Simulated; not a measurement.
# Structure of Na₃AgO₂

Na₃AgO₂ in the orthorhombic space group Ibam, with a = 5.433 Å, b = 10.839 Å and c = 5.900 Å. This is the relaxed structure, by PBEsol.

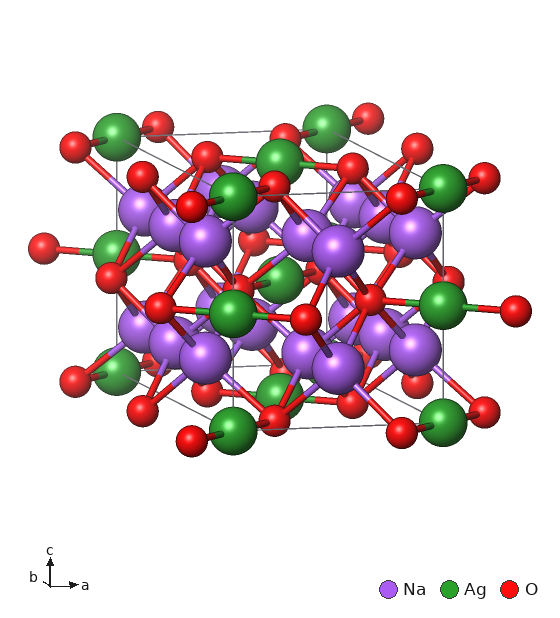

The frame is the conventional cell. Atoms beyond the cell are drawn where they complete the neighbours of those inside.

**How many O atoms surround each Na, and how are they arranged?** Four O, at the corners of a distorted tetrahedron, 2.36–2.42 Å away.

**By how many O atoms is Ag surrounded, and in which shape?** Two O, in a straight line, 2.07 Å away.

**And seen from O: to which atoms is it bound?** To one Ag and six Na.

The run says nothing on whether this crystal structure is the stable one.

Cost of the run (cell relaxation, PBEsol, Na3AgO2, 12 atoms, k-mesh 7×7×7, cutoff 420 eV): 2.7 min of wall time on 1 thread of Arm Neoverse V1, shared host.
